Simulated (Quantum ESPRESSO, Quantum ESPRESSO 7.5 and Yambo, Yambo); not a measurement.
**A GW chain in Yambo: TiO2 (Anatase)**

How does a plane-wave GW calculation on TiO2 (Anatase) run from the first input to the gap?

Main program and level: Quantum ESPRESSO 7.5 and Yambo 5.3.0; PBE and many-body steps on it, plane waves.

**Experimental background.**

- Gap 3.4 eV: indirect optical gap from Tauc plot; UV-Vis absorption, Tauc plot; film (sol-gel dip-coated film, 232 nm thick, calcined at 400 C) on borosilicate glass (“Role of lamp type in conventional batch and micro-photoreactor for photocatalytic hydrogen production”, 2023, pmc:10548134).

- Gap 3.293 eV: indirect optical gap from reflection cut-off wavelength, 126 nm particles (bulk-like); UV-VIS-NIR reflection spectroscopy; 300 K; powder (commercial powder, mean particle diameter 126 nm, hand pressed) (“Part I: determination of a structure/property transformation mechanism responsible for changes in the point of zero change of anatase titania with decreasing particle size”, 2024, pmc:11477903).

- Gap 3.98 eV: direct quasiparticle gap around Gamma; experiment quoted from earlier work; bulk crystal (anatase, value from earlier experiment) (quoted in “Giant exciton Mott density in anatase TiO2”, 2020, arxiv:2007.10051).

- Gap 3.18 ± 0.03 eV: direct optical gap from Kubelka-Munk plot; UV-Vis diffuse reflectance; 300 K; powder (“Effect of Ethylene Glycol: Citric Acid Molar Ratio and pH on the Morphology, Vibrational, Optical and Electronic Properties of TiO2 and CuO Powders Synthesized by Pechini Method”, 2022, pmc:9369947).

- Gap 3.17 eV: gap from valence band edge and flat band potential; valence-band XPS and Mott-Schottky plots; film (“Enhancement of Titania Photoanode Performance by Sandwiching Copper between Two Titania Layers”, 2020, pmc:7579609).

This is a selection; 13 further reports are not listed.

Most raw output is cut from this account.

**1. The starting structure**

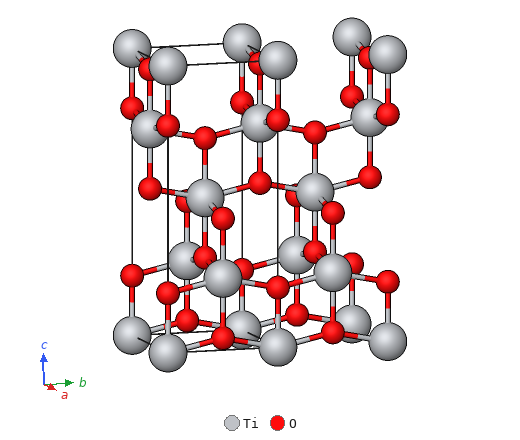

The cell as given, slightly off an axis (titanium light grey, oxygen red). 1×2×1 cells are drawn. This picture shows the conventional cell, with its axes. Some periodic images of atoms are drawn too.

As a file:

```cif
data_structure
_symmetry_space_group_name_H-M 'I4_1/amd:1'
_symmetry_Int_Tables_number 141
_cell_length_a 3.7842
_cell_length_b 3.7842
_cell_length_c 9.5146
_cell_angle_alpha 90.000
_cell_angle_beta 90.000
_cell_angle_gamma 90.000
_cell_volume 136.25
loop_
_atom_site_label
_atom_site_type_symbol
_atom_site_symmetry_multiplicity
_atom_site_Wyckoff_symbol
_atom_site_fract_x
_atom_site_fract_y
_atom_site_fract_z
_atom_site_occupancy
Ti1 Ti 4 a 0.00000 0.00000 0.00000 1
O1 O 8 e 0.00000 0.00000 0.20810 1
```

The cell and positions come from the Crystallography Open Database and are kept as given unless a step says otherwise.

**2. Ground state**

This step: Quantum ESPRESSO 7.5; DFT, PBE, plane waves, norm-conserving pseudopotentials.

The ground-state density comes first.

File pw.in:

```
&control
  calculation = 'scf'
  prefix = 'x'
  outdir = 'o'
  pseudo_dir = 'pseudo'
/
&system
  ibrav = 0
  nat = 6
  ntyp = 2
  ecutwfc = 76.0
  nbnd = 31
  force_symmorphic = .true.
/
&electrons
  conv_thr = 1e-10
  electron_maxstep = 80
  mixing_beta = 0.5
/
ATOMIC_SPECIES
  Ti 47.867 Ti.upf
  O 15.999 O.upf
CELL_PARAMETERS angstrom
  -1.8921000000 1.8921000000 4.7573000000
  1.8921000000 -1.8921000000 4.7573000000
  1.8921000000 1.8921000000 -4.7573000000
ATOMIC_POSITIONS crystal
  Ti 0.0000000000 0.0000000000 0.0000000000
  Ti 0.7500000000 0.2500000000 0.5000000000
  O 0.2081000000 0.2081000000 0.0000000000
  O 0.9581000000 0.4581000000 0.5000000000
  O 0.5419000000 0.0419000000 0.5000000000
  O 0.7919000000 0.7919000000 0.0000000000
K_POINTS automatic
  8 8 8 0 0 0
```

Run with:

```console
> OMP_NUM_THREADS=1 mpirun -n 8 pw.x -nk 8 -in pw.in > pw.out
```

The job ended after 1.9 min (8 MPI ranks of Intel Xeon Platinum 8375C at 2.90GHz (Ice Lake), shared host; peak memory 0.94 GiB).

This step gave:

```
total energy               : -5040.0126 eV
gap                        : 2.186 eV
k of the valence top       : 0, 0, 0.375
k of the conduction bottom : 0, 0, 0
least direct gap           : 2.492 eV
```

The gap is indirect, with the least direct gap 0.31 eV higher.

**3. Bands along the symmetry lines**

The cheap functional maps the bands first; the places of the edges decide which points the dearer methods must see.

File pw.in:

```
&control
  calculation = 'bands'
  prefix = 'x'
  outdir = 'o'
  pseudo_dir = 'pseudo'
/
&system
  ibrav = 0
  nat = 6
  ntyp = 2
  ecutwfc = 76.0
  nbnd = 30
  force_symmorphic = .true.
/
&electrons
  conv_thr = 1e-9
  electron_maxstep = 80
  diago_full_acc = .true.
  diago_thr_init = 5e-6
/
ATOMIC_SPECIES
  Ti 47.867 Ti.upf
  O 15.999 O.upf
CELL_PARAMETERS angstrom
  -1.8921000000 1.8921000000 4.7573000000
  1.8921000000 -1.8921000000 4.7573000000
  1.8921000000 1.8921000000 -4.7573000000
ATOMIC_POSITIONS crystal
  Ti 0.0000000000 0.0000000000 0.0000000000
  Ti 0.7500000000 0.2500000000 0.5000000000
  O 0.2081000000 0.2081000000 0.0000000000
  O 0.9581000000 0.4581000000 0.5000000000
  O 0.5419000000 0.0419000000 0.5000000000
  O 0.7919000000 0.7919000000 0.0000000000
K_POINTS crystal
  76
  0.00000000 0.00000000 0.00000000 1
  0.00000000 0.00000000 0.06250000 1
  0.00000000 0.00000000 0.12500000 1
  0.00000000 0.00000000 0.18750000 1
  0.00000000 0.00000000 0.25000000 1
  0.00000000 0.00000000 0.31250000 1
  0.00000000 0.00000000 0.37500000 1
  0.00000000 0.00000000 0.43750000 1
  0.00000000 0.00000000 0.50000000 1
  0.03125000 0.03125000 0.46875000 1
  0.06250000 0.06250000 0.43750000 1
  0.09375000 0.09375000 0.40625000 1
  0.12500000 0.12500000 0.37500000 1
  0.15625000 0.15625000 0.34375000 1
  0.18750000 0.18750000 0.31250000 1
  0.21875000 0.21875000 0.28125000 1
  0.25000000 0.25000000 0.25000000 1
  0.21875000 0.28125000 0.21875000 1
  0.18750000 0.31250000 0.18750000 1
  0.15625000 0.34375000 0.15625000 1
  0.12500000 0.37500000 0.12500000 1
  0.09375000 0.40625000 0.09375000 1
  0.06250000 0.43750000 0.06250000 1
  0.03125000 0.46875000 0.03125000 1
  0.00000000 0.50000000 0.00000000 1
  0.00000000 0.43750000 0.00000000 1
  0.00000000 0.37500000 0.00000000 1
  0.00000000 0.31250000 0.00000000 1
  0.00000000 0.25000000 0.00000000 1
  0.00000000 0.18750000 0.00000000 1
  0.00000000 0.12500000 0.00000000 1
  0.00000000 0.06250000 0.00000000 1
  0.00000000 0.00000000 0.00000000 1
  0.06250000 0.06250000 -0.06250000 1
  0.12500000 0.12500000 -0.12500000 1
  0.18750000 0.18750000 -0.18750000 1
  0.25000000 0.25000000 -0.25000000 1
  0.31250000 0.31250000 -0.31250000 1
  0.37500000 0.37500000 -0.37500000 1
  0.43750000 0.43750000 -0.43750000 1
  0.50000000 0.50000000 -0.50000000 1
  0.47369330 0.52630670 -0.47369330 1
  0.44738660 0.55261340 -0.44738660 1
  0.42107990 0.57892010 -0.42107990 1
  0.39477321 0.60522679 -0.39477321 1
  0.36846651 0.63153349 -0.36846651 1
  0.34215981 0.65784019 -0.34215981 1
  0.31585311 0.68414689 -0.31585311 1
  0.28954641 0.71045359 -0.28954641 1
  -0.28954641 0.28954641 0.28954641 1
  -0.25335311 0.25335311 0.25335311 1
  -0.21715981 0.21715981 0.21715981 1
  -0.18096651 0.18096651 0.18096651 1
  -0.14477320 0.14477320 0.14477320 1
  -0.10857990 0.10857990 0.10857990 1
  -0.07238660 0.07238660 0.07238660 1
  -0.03619330 0.03619330 0.03619330 1
  0.00000000 0.00000000 0.00000000 1
  0.00000000 0.00000000 0.50000000 1
  -0.00988660 0.00988660 0.50000000 1
  -0.01977321 0.01977321 0.50000000 1
  -0.02965981 0.02965981 0.50000000 1
  -0.03954642 0.03954642 0.50000000 1
  -0.04943302 0.04943302 0.50000000 1
  -0.05931962 0.05931962 0.50000000 1
  -0.06920623 0.06920623 0.50000000 1
  -0.07909283 0.07909283 0.50000000 1
  0.50000000 0.50000000 -0.07909283 1
  0.50000000 0.50000000 -0.13170623 1
  0.50000000 0.50000000 -0.18431962 1
  0.50000000 0.50000000 -0.23693302 1
  0.50000000 0.50000000 -0.28954642 1
  0.50000000 0.50000000 -0.34215981 1
  0.50000000 0.50000000 -0.39477321 1
  0.50000000 0.50000000 -0.44738660 1
  0.50000000 0.50000000 -0.50000000 1
```

It took 24 s on 8 MPI ranks; peak memory 0.66 GiB; 3.1 min of CPU time.

This step gave:

```
gap                        : 2.141 eV
k of the valence top       : 0, 0, 0.4375
k of the conduction bottom : 0, 0, 0
least direct gap           : 2.492 eV
```

The gap is 2.141 eV, −0.045 eV from the run before at this level.

Electronic bands along the path, in eV, zero at the top of the highest filled band:

```csv
point,band 21,band 22,band 23,band 24,band 25,band 26,band 27,band 28
Γ,-0.78,-0.78,-0.48,-0.48,2.14,2.89,4.02,4.02
X,-2.07,-2.07,-0.05,-0.05,3.38,3.38,3.85,3.85
P,-1.60,-1.60,-0.24,-0.24,3.61,3.61,3.64,3.64
N,-1.96,-0.95,-0.86,-0.65,3.27,3.58,3.60,3.70
Γ,-0.78,-0.78,-0.48,-0.48,2.14,2.89,4.02,4.02
M,-1.27,-1.27,-0.14,-0.14,2.50,2.50,3.81,3.81
S,-1.20,-0.94,-0.91,-0.84,3.24,3.52,3.60,3.66
jump to S0,-1.20,-0.94,-0.91,-0.84,3.24,3.52,3.60,3.66
Γ,-0.78,-0.78,-0.48,-0.48,2.14,2.89,4.02,4.02
jump to X,-2.07,-2.07,-0.05,-0.05,3.38,3.38,3.85,3.85
R,-1.91,-1.91,-0.09,-0.09,3.35,3.35,3.79,3.79
jump to G,-1.91,-1.91,-0.09,-0.09,3.35,3.35,3.79,3.79
M,-1.27,-1.27,-0.14,-0.14,2.50,2.50,3.81,3.81
```

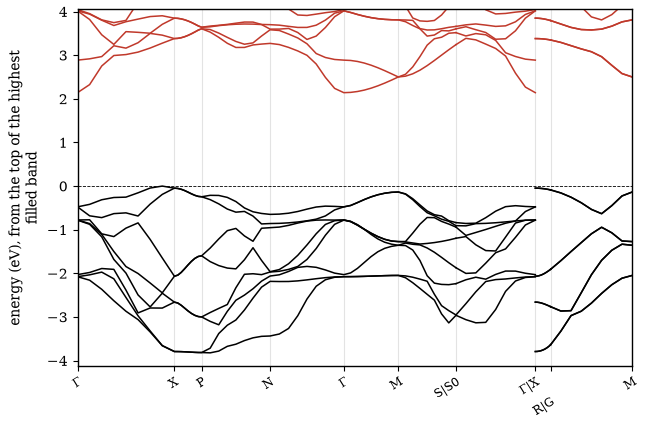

Electronic bands along the path; lines of filled and empty bands in two colours.

**4. Empty states on the mesh, 4×4×4 mesh, 78 bands**

The sums over transitions need many empty states on a uniform mesh; this step solves for them.

File pw.in:

```
&control
  calculation = 'nscf'
  prefix = 'x'
  outdir = 'o'
  pseudo_dir = 'pseudo'
/
&system
  ibrav = 0
  nat = 6
  ntyp = 2
  ecutwfc = 76.0
  nbnd = 78
  force_symmorphic = .true.
/
&electrons
  conv_thr = 1e-9
  electron_maxstep = 80
  diago_full_acc = .true.
  diago_thr_init = 5e-6
/
ATOMIC_SPECIES
  Ti 47.867 Ti.upf
  O 15.999 O.upf
CELL_PARAMETERS angstrom
  -1.8921000000 1.8921000000 4.7573000000
  1.8921000000 -1.8921000000 4.7573000000
  1.8921000000 1.8921000000 -4.7573000000
ATOMIC_POSITIONS crystal
  Ti 0.0000000000 0.0000000000 0.0000000000
  Ti 0.7500000000 0.2500000000 0.5000000000
  O 0.2081000000 0.2081000000 0.0000000000
  O 0.9581000000 0.4581000000 0.5000000000
  O 0.5419000000 0.0419000000 0.5000000000
  O 0.7919000000 0.7919000000 0.0000000000
K_POINTS automatic
  4 4 4 0 0 0
```

Run with:

```console
> OMP_NUM_THREADS=1 mpirun -n 8 pw.x -nk 4 -in pw.in > pw.out
```

Elapsed: 15 s, on 8 MPI ranks; peak memory 0.6 GiB.

Numbers from this step:

| Quantity | Value |
| --- | --- |
| gap | 2.189 eV |
| k of the valence top | 0, 0, -0.5 |
| k of the conduction bottom | 0, 0, 0 |
| least direct gap | 2.492 eV |
| k points computed | 13 |
| lowest point of the top converged band, above the valence top | 40.82 eV |

On this mesh the gap is 2.189 eV.

**5. Conversion and set-up**

This step: Yambo 5.3.0; conversion and set-up on PBE, plane waves, norm-conserving pseudopotentials.

The states are converted to the many-body program's format and the q mesh is built.

Run with:

```console
> (cd o/x.save; p2y > p2y.log; mv SAVE ../..); yambo > setup.log
```

**6. Screening and self-energy, 4×4×4 mesh, 78 bands, screening to 95.2 eV**

Now the one-shot GW correction: screening in the RPA, then the self-energy of the levels asked for.

This step: G0W0 on PBE, plane waves, norm-conserving pseudopotentials.

File gw1.in:

```
HF_and_locXC
gw0
dyson
ppa
em1d
rim_cut
RandQpts= 1000000
RandGvec= 1 RL
EXXRLvcs= 76 Ry
VXCRLvcs= 304 Ry
Chimod= "HARTREE"
% BndsRnXp
 1 | 78 |
%
NGsBlkXp= 7 Ry
% LongDrXp
 1 | 1 | 1 |
%
% GbndRnge
 1 | 78 |
%
DysSolver= "n"
ExtendOut
PPAPntXp= 27.21138 eV
% QPkrange
 3 | 3 | 23 | 26 |
 1 | 1 | 23 | 26 |
 9 | 9 | 23 | 26 |
%
```

Run with:

```console
> OMP_NUM_THREADS=2 mpirun -n 4 yambo -F gw1.in -J gw1 -C gw1 > gw1.log
```

This step gave:

| Item | Value |
| --- | --- |
| G0W0 gap on the points computed | 3.719 eV |
| starting gap on the mesh | 2.189 eV |
| k of the valence top | 0, 0, -0.5 |
| k of the conduction bottom | 0, 0, 0 |
| least direct G0W0 gap on the computed points | 4.043 eV |
| Z at the valence top | 0.7601 |
| Z at the conduction bottom | 0.7812 |

The gap on the mesh goes from 2.19 eV to 3.72 eV, a correction of +1.53 eV.

Limits: finite bands, cutoff and mesh. v1 is the top filled band, c1 the lowest empty one. Levels before and after the correction, in eV, zero at the valence-band top of each column:

```csv
,conduction bottom,valence top
Kohn-Sham,2.19,0.00
G0W0,3.72,0.00
```

```csv
,level,energy (eV)
Kohn-Sham,Γ v2-v1,-0.429
Kohn-Sham,Γ c1,2.189
Kohn-Sham,Γ c2,2.935
Kohn-Sham,(0 0 -0.5) v2-v1,0.000
Kohn-Sham,(0 0 -0.5) c1-c2,3.429
G0W0,Γ v2-v1,-0.513
G0W0,Γ c1,3.719
G0W0,Γ c2,4.655
G0W0,(0 0 -0.5) v2-v1,0.000
G0W0,(0 0 -0.5) c1-c2,5.236
```

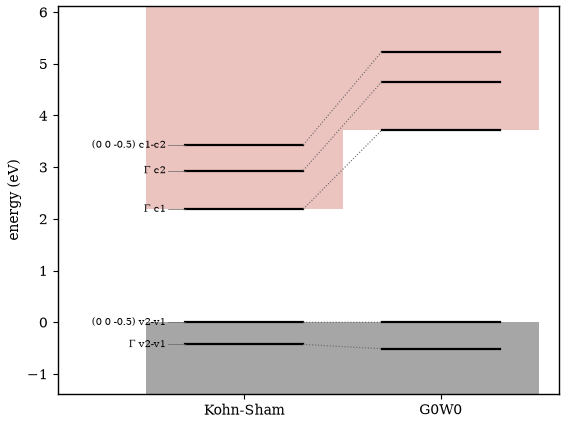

Levels before and after the correction. Shaded: valence and conduction bands.

**7. Where the time went**

Times are wall times on the hardware named with each run, good to a factor of about two.

```csv
step,time,memory (GiB)
ground state,1.9 min,0.94
bands along the symmetry lines,24 s,0.66
empty states on the mesh,15 s,0.6
```

**8. Results**

```
PBE gap                              : 2.14 eV, indirect
G0W0 gap on the mesh                 : 3.72 eV
G0W0 gap over the zone (rigid shift) : 3.67 eV
GW settings                          : 4×4×4 mesh, 78 bands, screening to 95.2 eV, Godby-Needs plasmon pole
known limits                         : not at the basis limit
```

What this shows: G0W0 moves the gap on the mesh from 2.19 eV to 3.72 eV (+1.53 eV), with Z of 0.76 and 0.78 at the edges. The mesh misses the band edges by 0.05 eV in all; a rigid shift gives 3.67 eV for the zone. Only 3 of the mesh's irreducible points were corrected, so a valley elsewhere could overtake. The dearest step here is «screening and self-energy». Against experiment, by G0W0@PBE: the gap of 3.67 eV lies +0.27 eV from the measured 3.4 eV (indirect, on borosilicate glass, 2023); the gap of 3.67 eV lies +0.38 eV from the measured 3.293 eV (indirect, 300 K, 2024); the direct gap of 4.04 eV lies +0.06 eV from the measured 3.98 eV (electronic, quoted 2020); the direct gap of 4.04 eV lies +0.86 eV from the measured 3.18 ± 0.03 eV (direct, 300 K, 2022); the gap of 3.67 eV lies +0.50 eV from the measured 3.17 eV (kind not stated, 2020). An exciton line or allowed optical edge lies below the quasiparticle gap by the binding energy; a forbidden edge can push the onset above it. The calculation has static nuclei and no excitons; a measured gap holds zero-point and thermal motion, which mostly lowers it. Bands and cutoff are finite, so the gap is not at the basis limit. The miss can reach some tenths of an eV and take either sign; the mesh is an error of its own. In the G0W0 run levels were corrected at 3 k points alone, so a gap called «on the mesh» is the least over those, and an edge elsewhere would be missed.

[Paths, hosts, dates, memory and timing lines, banners, echoed tables and standing remarks are left out of the program output.]

[Logs are printed without paths, hosts, clocks, repeated set-up lines and the standing remarks that a program may print on its own settings, such as how far it seeks lower states.]

[Runs of the session that timed out or met a known fault of the program may be left out.]

[Hosts, paths, dates, database ids (printed as entryN), source tags and the programs' standing remarks are cut or masked in the printed files.]
